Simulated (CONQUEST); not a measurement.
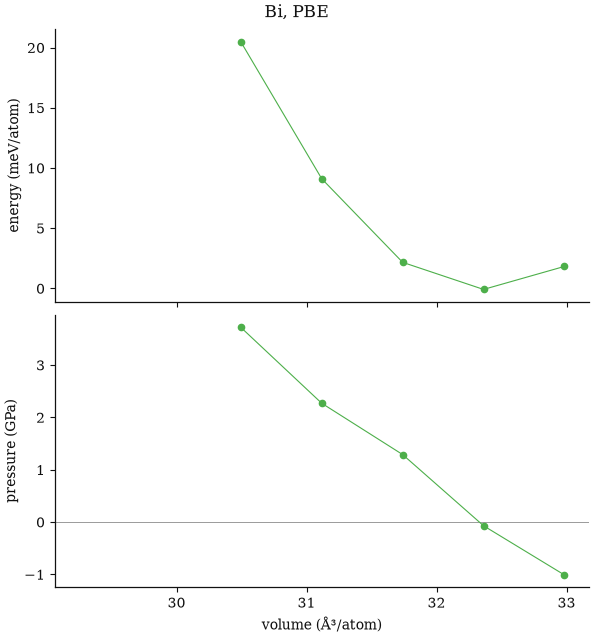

The figure shows the energy and pressure against volume for Bi, space group Im-3m (No. 229).

Cell as given: a = 3.963 Å, b = 3.963 Å, c = 3.963 Å, α = 90.00°, β = 90.00°, γ = 90.00°; 2 atoms.

Calculation (CONQUEST 1.3): DFT in numerical atomic orbitals with pseudopotentials, no spin polarisation; energies at scaled volumes of the given cell, shape and fractions fixed, counted from the fit's minimum, third-order Birch-Murnaghan fit. Level: PBE.

k mesh 7×7×7; occupations Fermi–Dirac; smearing width 0.05 eV; potentials PseudoDojo NC PBE; program settings basis DZP, grid points 40,40,40.

The points at volume 29.25 Å³/atom and 29.87 Å³/atom are left out of the plot. What values does the calculation give there?

| volume (Å³/atom) | energy (meV/atom) | pressure (GPa) |
| --- | --- | --- |
| 29.25 | 60.96 | 7.08 |
| 29.87 | 37.61 | 5.17 |

Caveats: spin-orbit coupling left out, heavy elements.

Time and hardware: the PBE equation of state behind this needed 3.5 min of wall time on one thread of Intel Xeon Platinum 8223CL (Skylake/Cascade Lake). The host was shared with other jobs, which can slow a run.
